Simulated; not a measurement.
# Magnetic order in a calculation of GdPdSb

GdPdSb, hexagonal, space group P6₃mc (No. 186). Collinear spins, PBEsol+U. Red arrows stand for moments up, blue ones for moments down; the arrows' direction in space is only a way to draw them. Other atoms are drawn small. Thin lines mark a cell that repeats in the calculation.

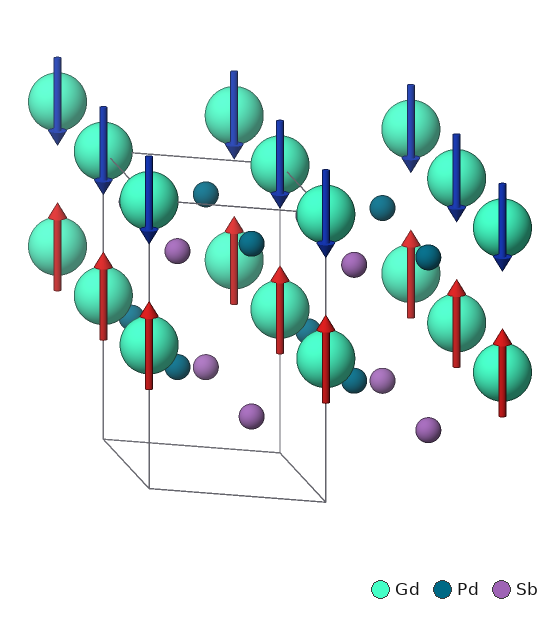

The Gd atoms carry 7.07 μB each, as the program attributes them to the atoms. Counted once each, as many moments point up as down, so the order is antiferromagnetic; the picture shows some atoms more than once. Seen from any one Gd atom, both Gd at 3.76 Å are antiparallel; all six Gd at 4.59 Å are parallel; all twelve Gd at 5.94 Å are antiparallel. One run doesn't tell whether another order has a lower energy.

Cost of the run (SCF, PBEsol+U, spin-polarised, GdSbPd, 6 atoms, k-mesh 10×10×6, cutoff 420 eV): 67 s of wall time on 4 threads of Arm Neoverse V1, shared host.
